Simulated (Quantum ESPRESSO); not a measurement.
# Monolayer H-MoTe2, strain +1 %: surface electronic structure, part 2 of 4

Wanted: the bands by layer, the work function or ionisation potential, and valence spectra of monolayer H-MoTe2, strain +1 %. Spin–orbit coupling is left out of the bands unless a step names it.

Quantum ESPRESSO 7.5; DFT, PBEsol, plane waves, ultrasoft GBRV pseudopotentials, scalar-relativistic.

So far: Starting point; Projected DOS and spectra.

## (3) Relaxing the atoms

System of this step: Te2Mo. The cell holds 3 atoms: 2 Te and 1 Mo. Its edges and angles: a = 3.553 Å, b = 3.553 Å, c = 18.605 Å, α = 90.0°, β = 90.0°, γ = 120.0°. It derives from Te2Mo. How the cell was made: sheets cut from a layered crystal; 1 sheet; biaxial strain (%): 1. Regions: L1, 1 atom (1 Te); L2, 1 atom (1 Mo); L3, 1 atom (1 Te). Vacuum lies along c.

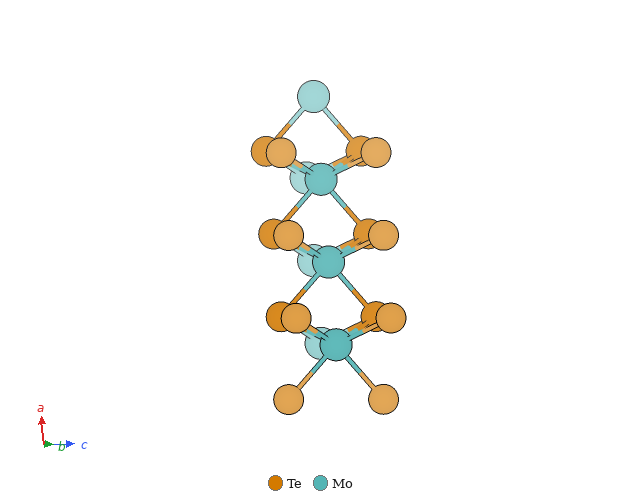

The cell of this step (tellurium orange, molybdenum teal). 3×1×1 cells are drawn. Some periodic images of atoms are drawn too.

The cut or typed positions aren't at rest, and spectra shift with geometry, so the relaxation comes first. A dispersion term is on.

Contents of relax.in:

```
&control
  calculation = 'relax'
  prefix = 'pes'
  outdir = './tmp'
  pseudo_dir = './pp'
  tprnfor = .true.
  nstep = 45
  forc_conv_thr = 0.00117
/
&system
  ibrav = 0
  nat = 3
  ntyp = 2
  ecutwfc = 40.0
  ecutrho = 200.0
  occupations = 'smearing'
  nbnd = 21
  smearing = 'fd'
  degauss = 0.00147
  vdw_corr = 'dft-d3'
  dftd3_version = 4
/
&electrons
  conv_thr = 1.8e-08
  mixing_beta = 0.3
  electron_maxstep = 120
  mixing_mode = 'local-TF'
/
&ions
/
ATOMIC_SPECIES
Te 127.6000 te_pbesol_v1.uspp.F.UPF
Mo 95.9500 mo_pbesol_v1.uspp.F.UPF
CELL_PARAMETERS angstrom
 3.553382000 0.000000000 0.000000000
 -1.776691000 3.077319082 0.000000000
 0.000000000 0.000000000 18.605188800
ATOMIC_POSITIONS crystal
Te 0.666666667 0.333333333 0.596886649
Mo 0.333333333 0.666666667 0.500000000
Te 0.666666667 0.333333333 0.403113351
K_POINTS automatic
6 6 1 0 0 0
```

Run with:

```sh
$ OMP_NUM_THREADS=1 mpirun -n 4 pw.x -nk 4 -in relax.in > relax.out
```

What it wrote:

```text
[banner, memory and clock lines left out]
Program PWSCF v.7.5 starts

          URL

     Message from routine setup:
     using ibrav=0 with symmetry is DISCOURAGED, use correct ibrav instead

     G-vector sticks info

     bravais-lattice index     =            0
     lattice parameter (alat)  =       6.7149  a.u.
     unit-cell volume          =    1372.9196 (a.u.)^3
     number of atoms/cell      =            3
     number of atomic types    =            2
     number of electrons       =        26.00
     number of Kohn-Sham states=           21
     kinetic-energy cutoff     =      40.0000  Ry
     charge density cutoff     =     200.0000  Ry
     scf convergence threshold =      1.8E-08
     mixing beta               =       0.3000
     number of iterations used =            8  local-TF  mixing
     energy convergence thresh.=      1.0E-04
     force convergence thresh. =      1.2E-03
     Exchange-correlation= SLA  PW   PSX  PSC
                           (   1   4  10   8   0   0   0)
     nstep                     =           45

     celldm(1)=   6.714919  celldm(2)=   0.000000  celldm(3)=   0.000000
     celldm(4)=   0.000000  celldm(5)=   0.000000  celldm(6)=   0.000000

     crystal axes: (cart. coord. in units of alat)
               a(1) = (   1.000000   0.000000   0.000000 )
               a(2) = (  -0.500000   0.866025   0.000000 )
               a(3) = (   0.000000   0.000000   5.235910 )

     reciprocal axes: (cart. coord. in units 2 pi/alat)
               b(1) = (  1.000000  0.577350 -0.000000 )
               b(2) = (  0.000000  1.154701  0.000000 )
               b(3) = (  0.000000 -0.000000  0.190989 )

     PseudoPot. # 1 for Te read from file:
     ./pp/te_pbesol_v1.uspp.F.UPF
     Pseudo is Ultrasoft + core correction, Zval =  6.0
     Generated by new atomic code, or converted to UPF format
     Using radial grid of  891 points,  5 beta functions with:
                l(1) =   0
                l(2) =   0
                l(3) =   1
                l(4) =   1
                l(5) =   2
     Q(r) pseudized with  6 coefficients,  rinner =    1.800   1.800   1.800
                                                       1.800   1.800

     PseudoPot. # 2 for Mo read from file:
     ./pp/mo_pbesol_v1.uspp.F.UPF
     Pseudo is Ultrasoft + core correction, Zval = 14.0
     Generated by new atomic code, or converted to UPF format
     Using radial grid of  889 points,  6 beta functions with:
                l(1) =   0
                l(2) =   0
                l(3) =   1
                l(4) =   1
                l(5) =   2
                l(6) =   2
     Q(r) pseudized with  6 coefficients,  rinner =    1.000   1.000   1.000
                                                       1.000   1.000

     atomic species   valence    mass     pseudopotential
     Te                6.00   127.60000     Te( 1.00)
     Mo               14.00    95.95000     Mo( 1.00)

     12 Sym. Ops. (no inversion) found

   Cartesian axes

     site n.     atom                  positions (alat units)
         1        Te     tau(   1) = (   0.5000000   0.2886751   3.1252449  )
         2        Mo     tau(   2) = (  -0.0000000   0.5773503   2.6179551  )
         3        Te     tau(   3) = (   0.5000000   0.2886751   2.1106653  )

     DFT-D3 Dispersion Correction (3-body terms):
       Reference C6 values for interpolation:

         atom   Coordination number   C6
         Mo         0.000          1691.79
         Mo         1.942          1004.01
         Mo        11.056           674.22
         Te         0.000           851.07
         Te         0.981           850.20
         Te         1.964           837.16

       Values used:

         atom   Coordination number  R0_AB[au]  C6      C8
         Te         4.520            3.676    837.16  84978.05
         Mo         7.379            3.547    674.22  77634.20
         Te         4.520            3.676    837.16  84978.05

         Molecular C6 ( Ry / a.u.^6 ) =      7025.83

     number of k points=     7  Fermi-Dirac smearing, width (Ry)=  0.0015
                       cart. coord. in units 2pi/alat
        k(    1) = (   0.0000000   0.0000000   0.0000000), wk =   0.0555556
        k(    2) = (   0.0000000   0.1924501   0.0000000), wk =   0.3333333
        k(    3) = (   0.0000000   0.3849002   0.0000000), wk =   0.3333333
        k(    4) = (   0.0000000  -0.5773503   0.0000000), wk =   0.1666667
        k(    5) = (   0.1666667   0.2886751   0.0000000), wk =   0.3333333
        k(    6) = (   0.1666667   0.4811252   0.0000000), wk =   0.6666667
        k(    7) = (   0.3333333   0.5773503   0.0000000), wk =   0.1111111

     Dense  grid:    65487 G-vectors     FFT dimensions: (  32,  32, 160)

     Smooth grid:    47163 G-vectors     FFT dimensions: (  27,  27, 144)

     Initial potential from superposition of free atoms

     starting charge      25.9986, renormalised to      26.0000

     negative rho (up, down):  2.329E-03 0.000E+00
     Starting wfcs are   21 randomized atomic wfcs

     per-process dynamical memory:    52.7 Mb

     Self-consistent Calculation

     iteration #  1     ecut=    40.00 Ry     beta= 0.30
     Davidson diagonalization with overlap
     ethr =  1.00E-02,  avg # of iterations =  7.1

     negative rho (up, down):  1.154E-03 0.000E+00

     total energy              =    -192.34964826 Ry
     estimated scf accuracy    <       0.55969418 Ry

     iteration #  2     ecut=    40.00 Ry     beta= 0.30
     Davidson diagonalization with overlap
     ethr =  2.15E-03,  avg # of iterations =  1.0

     negative rho (up, down):  3.227E-04 0.000E+00

     total energy              =    -192.32829103 Ry
     estimated scf accuracy    <       0.20821305 Ry

     iteration #  3     ecut=    40.00 Ry     beta= 0.30
     Davidson diagonalization with overlap
     ethr =  8.01E-04,  avg # of iterations =  2.7

     negative rho (up, down):  7.073E-05 0.000E+00

     total energy              =    -192.32964691 Ry
     estimated scf accuracy    <       0.03659314 Ry

     iteration #  4     ecut=    40.00 Ry     beta= 0.30
     Davidson diagonalization with overlap
     ethr =  1.41E-04,  avg # of iterations =  4.1

     negative rho (up, down):  2.238E-05 0.000E+00

     total energy              =    -192.32940999 Ry
     estimated scf accuracy    <       0.00856886 Ry

     iteration #  5     ecut=    40.00 Ry     beta= 0.30
     Davidson diagonalization with overlap
     ethr =  3.30E-05,  avg # of iterations =  5.4

     negative rho (up, down):  2.481E-05 0.000E+00

     total energy              =    -192.32983852 Ry
[...]
k = 0.0000-0.5774 0.0000 (  5918 PWs)   bands (ev):

[...]
k = 0.1667 0.2887 0.0000 (  5867 PWs)   bands (ev):

[...]
k = 0.1667 0.4811 0.0000 (  5863 PWs)   bands (ev):

[...]
k = 0.3333 0.5774 0.0000 (  5847 PWs)   bands (ev):

[...]
4.5451   5.4940   5.5979   7.8333   8.8560

     the Fermi energy is     0.9207 ev

!    total energy              =    -192.33052088 Ry
[...]
smearing contrib. (-TS)   =      -0.00000000 Ry
     internal energy E=F+TS    =    -192.33052088 Ry

     The total energy is F=E-TS. E is the sum of the following terms:
     one-electron contribution =    -765.57268839 Ry
     hartree contribution      =     384.29500263 Ry
     xc contribution           =     -47.98359588 Ry
     ewald contribution        =     237.00415398 Ry
     DFT-D3 Dispersion         =      -0.07339324 Ry

     convergence has been achieved in  10 iterations

[...]
Forces acting on atoms (cartesian axes, Ry/au):

     atom    1 type  1   force =    -0.00000000    0.00000000   -0.00437908
     atom    2 type  2   force =     0.00000000    0.00000000    0.00000000
     atom    3 type  1   force =     0.00000000   -0.00000000    0.00437908

     Total force =     0.006193     Total SCF correction =     0.000008
     Energy error            =      1.5E-04 Ry
     Gradient error          =      4.4E-03 Ry/Bohr

     number of scf cycles    =   3
     number of bfgs steps    =   2

     energy             old  =    -192.3303739350 Ry
     energy             new  =    -192.3305208832 Ry

     CASE: energy            _new < energy            _old

     new trust radius        =       0.0152445678 bohr
     new conv_thr            =       0.0000000003 Ry

ATOMIC_POSITIONS (crystal)
Te               0.6666666670        0.3333333330        0.5958003363
Mo               0.3333333330        0.6666666670        0.5000000000
Te               0.6666666670        0.3333333330        0.4041996637

     XML data file
     NEW-OLD atomic charge density approx. for the potential

[...]
per-process dynamical memory:    78.3 Mb

     Self-consistent Calculation

[...]
total energy              =    -192.33058646 Ry
[...]
iteration #  5     ecut=    40.00 Ry     beta= 0.30
     Davidson diagonalization with overlap
     ethr =  1.17E-09,  avg # of iterations =  2.0

[...]
total energy              =    -192.33058649 Ry
     estimated scf accuracy    <       0.00000006 Ry

     iteration #  6     ecut=    40.00 Ry     beta= 0.30
     Davidson diagonalization with overlap
     ethr =  2.42E-10,  avg # of iterations =  2.0

     negative rho (up, down):  2.385E-03 0.000E+00

     total energy              =    -192.33058648 Ry
     estimated scf accuracy    <       0.00000008 Ry

     iteration #  7     ecut=    40.00 Ry     beta= 0.30
     Davidson diagonalization with overlap
     ethr =  2.42E-10,  avg # of iterations =  1.6

     negative rho (up, down):  2.367E-03 0.000E+00

     total energy              =    -192.33058648 Ry
     estimated scf accuracy    <       0.00000003 Ry

     iteration #  8     ecut=    40.00 Ry     beta= 0.30
     Davidson diagonalization with overlap
     ethr =  1.03E-10,  avg # of iterations =  2.0

     negative rho (up, down):  2.362E-03 0.000E+00

     total energy              =    -192.33058649 Ry
     estimated scf accuracy    <          6.5E-09 Ry

     iteration #  9     ecut=    40.00 Ry     beta= 0.30
     Davidson diagonalization with overlap
     ethr =  2.49E-11,  avg # of iterations =  1.0

     negative rho (up, down):  2.343E-03 0.000E+00

     total energy              =    -192.33058649 Ry
     estimated scf accuracy    <          3.2E-09 Ry

     iteration # 10     ecut=    40.00 Ry     beta= 0.30
     Davidson diagonalization with overlap
     ethr =  1.22E-11,  avg # of iterations =  2.0

     negative rho (up, down):  2.342E-03 0.000E+00

     total energy              =    -192.33058649 Ry
     estimated scf accuracy    <          4.1E-10 Ry

     iteration # 11     ecut=    40.00 Ry     beta= 0.30
     Davidson diagonalization with overlap
     ethr =  1.57E-12,  avg # of iterations =  1.6

     negative rho (up, down):  2.341E-03 0.000E+00

     total energy              =    -192.33058649 Ry
     estimated scf accuracy    <          3.4E-10 Ry

     iteration # 12     ecut=    40.00 Ry     beta= 0.30
     Davidson diagonalization with overlap
     ethr =  1.32E-12,  avg # of iterations =  2.0

     negative rho (up, down):  2.341E-03 0.000E+00

     End of self-consistent calculation

          k = 0.0000 0.0000 0.0000 (  5867 PWs)   bands (ev):

[...]
3.8181   4.4614   4.9558   5.4588   6.5809

          k = 0.0000 0.1925 0.0000 (  5860 PWs)   bands (ev):

[...]
3.8201   4.9276   5.4050   5.9433   7.5932

          k = 0.0000 0.3849 0.0000 (  5870 PWs)   bands (ev):

[...]
4.1195   5.8931   6.2274   6.4584   6.9215

          k = 0.0000-0.5774 0.0000 (  5918 PWs)   bands (ev):

   -60.1596 -34.3515 -34.3155 -34.2603 -10.2569  -9.9164  -4.9624  -4.0647
    -2.9098  -1.8838  -1.1074  -0.2783   0.0900   1.8703   2.1892   3.7484
     4.1818   4.3416   6.3254   7.0052   7.2258

          k = 0.1667 0.2887 0.0000 (  5867 PWs)   bands (ev):

   -60.1629 -34.3251 -34.3016 -34.2554 -11.1649 -10.4921  -3.7038  -2.9121
    -2.5578  -2.0456  -1.0804  -0.3272  -0.1288   1.8168   2.2874   2.4299
     3.9734   5.7475   6.2531   6.7259   7.5667

          k = 0.1667 0.4811 0.0000 (  5863 PWs)   bands (ev):

   -60.1596 -34.3366 -34.3155 -34.2753 -10.2979  -9.9238  -4.4292  -3.8167
    -2.8149  -2.2608  -1.6770  -0.9602   0.1482   1.9187   2.2225   2.8401
     4.0989   5.3020   7.2530   7.2841   7.7623

          k = 0.3333 0.5774 0.0000 (  5847 PWs)   bands (ev):

   -60.1586 -34.3234 -34.3123 -34.3070  -9.9624  -9.6937  -4.0868  -3.9348
    -3.3839  -2.5020  -2.4739  -1.2176   0.4637   1.5082   2.3628   3.0022
     4.5619   5.4903   5.6172   7.8466   8.8653

     the Fermi energy is     0.9285 ev

!    total energy              =    -192.33058649 Ry
     estimated scf accuracy    <          2.4E-11 Ry
     smearing contrib. (-TS)   =      -0.00000000 Ry
     internal energy E=F+TS    =    -192.33058649 Ry

     The total energy is F=E-TS. E is the sum of the following terms:
     one-electron contribution =    -767.19364395 Ry
     hartree contribution      =     385.09998739 Ry
     xc contribution           =     -47.99509085 Ry
     ewald contribution        =     237.83165908 Ry
     DFT-D3 Dispersion         =      -0.07349815 Ry

     convergence has been achieved in  12 iterations

     negative rho (up, down):  2.341E-03 0.000E+00

     Forces acting on atoms (cartesian axes, Ry/au):

     atom    1 type  1   force =    -0.00000000    0.00000000    0.00009218
     atom    2 type  2   force =     0.00000000    0.00000000    0.00000000
     atom    3 type  1   force =     0.00000000   -0.00000000   -0.00009218

     Total force =     0.000130     Total SCF correction =     0.000003
     Energy error            =      6.6E-05 Ry
     Gradient error          =      9.2E-05 Ry/Bohr

     bfgs converged in   4 scf cycles and   3 bfgs steps
     (criteria: energy <  1.0E-04 Ry, force <  1.2E-03 Ry/Bohr)

     End of BFGS Geometry Optimization

     Final energy             =    -192.3305864948 Ry

     File ./tmp/pes.bfgs deleted, as requested
Begin final coordinates

ATOMIC_POSITIONS (crystal)
Te               0.6666666670        0.3333333330        0.5958003363
Mo               0.3333333330        0.6666666670        0.5000000000
Te               0.6666666670        0.3333333330        0.4041996637
End final coordinates

     XML data file, charge density, pseudopotentials, collected wavefunctions

                                        0.00s GPU  (     306 calls)
```

Run time: 47 s. Hardware: 4 MPI ranks of Intel Xeon Platinum 8259CL at 2.50GHz (Skylake/Cascade Lake), shared host; 3.1 min of CPU time.

Step by step:

```
step  energy less that of the first step (eV)  largest force (eV/Å)
   1                                   0.0000                0.2810
   2                                  -0.0028                0.2014
   3                                  -0.0048                0.1126
   4                                  -0.0057                0.0024
```

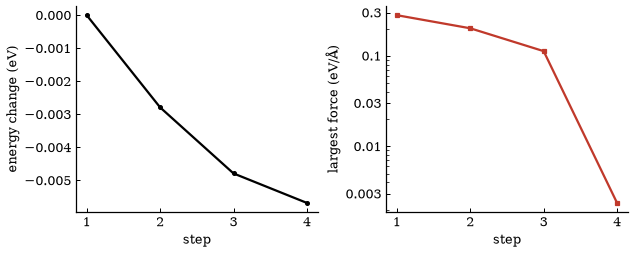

Energy and largest force along the relaxation.

The atoms that moved most (Å):

```
atom     dx     dy      dz  length
 Te3  0.000  0.000   0.020   0.020
 Te1  0.000  0.000  -0.020   0.020
```

The relaxed structure:

```xyz
3
Lattice="3.5534 0.0000 0.0000 -1.7767 3.0773 0.0000 0.0000 0.0000 18.6052" Properties=species:S:1:pos:R:3
Te    1.7767    1.0258   11.0850
Mo    0.0000    2.0515    9.3026
Te    1.7767    1.0258    7.5202
```

A gap read on the k-mesh alone can miss the band edges.

Numbers from this step:

```yaml
free_energy: -2616.7909 eV
fermi_energy: 0.9285 eV
gap_on_the_k_mesh: 1.045 eV
```

The relaxation ends 1.9 meV an atom lower, with a largest force of 0.0024 eV/Å.

(Part 2 of 4 ends here.)

[Logs are printed without paths, hosts, clocks, repeated set-up lines and the standing remarks that a program may print on its own settings, such as how far it seeks lower states.]

[Hosts, paths, dates, database ids (printed as entryN), source tags and the programs' standing remarks are cut or masked in the printed files.]

[Maps of the electrostatic potential energy from the unnamed code leave out the sawtooth potential of an applied field or a dipole correction, so their vacuum need not be flat; work functions include it.]
